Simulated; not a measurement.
# AlCo (Pm-3m): in-plane stress against strain, fitted and tested on a withheld row

System: AlCo (Pm-3m), 1 Al and 1 Co in the cell. From the study “AlCo (Pm-3m) under biaxial strain in the (001) plane”.

Method: DFT PBEsol, scalar-relativistic, plane waves, PAW; PAW set soft_1. Settings shared by all rows: cutoff 420 eV. The runs are without spin polarisation, although Co often carries a moment. The PAW files were made for PBE; the program adapts parts of them to the functional of the run, but their partial waves stay those of PBE, an approximation that was not tested in this session. Only the zone centre was solved, so an instability at another wavevector cannot show here.

Stress is positive in compression; energies are extrapolated to zero smearing, and E0 is that at rest; the edges not held and the atoms are relaxed in each cell; all runs use 16×16×16 k points and Methfessel-Paxton smearing of 0.2 eV.

Computed values, one withheld:

```
strain (%)  in-plane stress (GPa)
        -4                  12.22
        -3                   9.11
        -2                      ?
        -1                   3.06
         0                   0.00
         1                  -3.29
         2                  -6.55
         3                  -9.62
         4                 -12.49
```

What in-plane stress should the row at strain = -2 % hold? Fit a suitable law to the other rows.

**Law.** Hooke's law makes the stress proportional to the strain at first, and higher-order elasticity bends the line, so a cubic is fitted; stress is positive in compression. In symbols, σ = c0 + c1 x + c2 x² + c3 x³, x in %, with in-plane stress in GPa.

**Fit.** Least squares on 8 rows gives c0 = -0.12004, c1 = -3.194, c2 = -0.0047415 and c3 = 0.0067398.

```csv
strain (%),computed,fit,computed − fit
-4,12.22,12.149,0.071
-3,9.11,9.237,-0.127
-1,3.06,3.062,-0.002
0,0.00,-0.120,0.120
1,-3.29,-3.312,0.022
2,-6.55,-6.473,-0.077
3,-9.62,-9.563,-0.057
4,-12.49,-12.541,0.051
```

The slope at zero strain gives a biaxial modulus of −100 c1 = 319 GPa in the (001) plane.

**Prediction.** At strain = -2 % the law predicts 6.195 GPa. The computed value is 6.07 GPa, 0.125 below the prediction (2.0 % of it). The row lies between fitted rows, so this is an interpolation. The miss is 1.6 times the rms residual of the fit, 0.077.

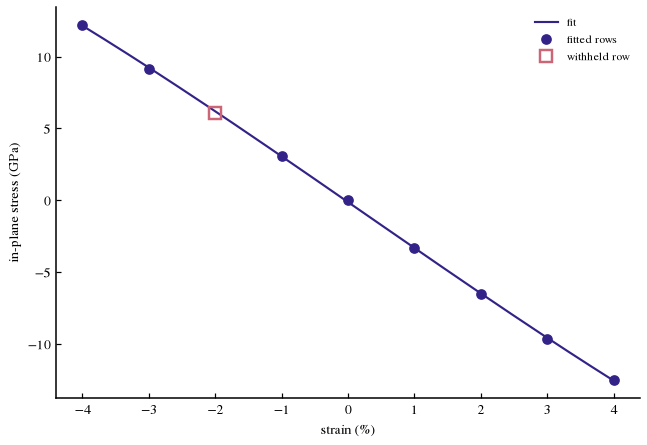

The rows, the fitted law and the withheld row.

Wall times in the study that this comes from, which may hold more runs than are used here (PBEsol, AlCo, 2 atoms, cutoff 420 eV), all on 4 threads of Arm Neoverse V2, shared host:

| run | k-mesh | runs | wall time |
| --- | --- | --- | --- |
| cell relaxation | 14×14×14 | 1 | 2.4 s |
| cell relaxation | 16×16×16 | 9 | 2.7 to 11 s each |
| DFPT phonons | 16×16×16 | 9 | 7.2 to 21 s each |

[Logs are printed without paths, hosts, clocks, repeated set-up lines and the standing remarks that a program may print on its own settings, such as how far it seeks lower states.]

[Hosts, paths, dates, database ids (printed as entryN), source tags and the programs' standing remarks are cut or masked in the printed files.]
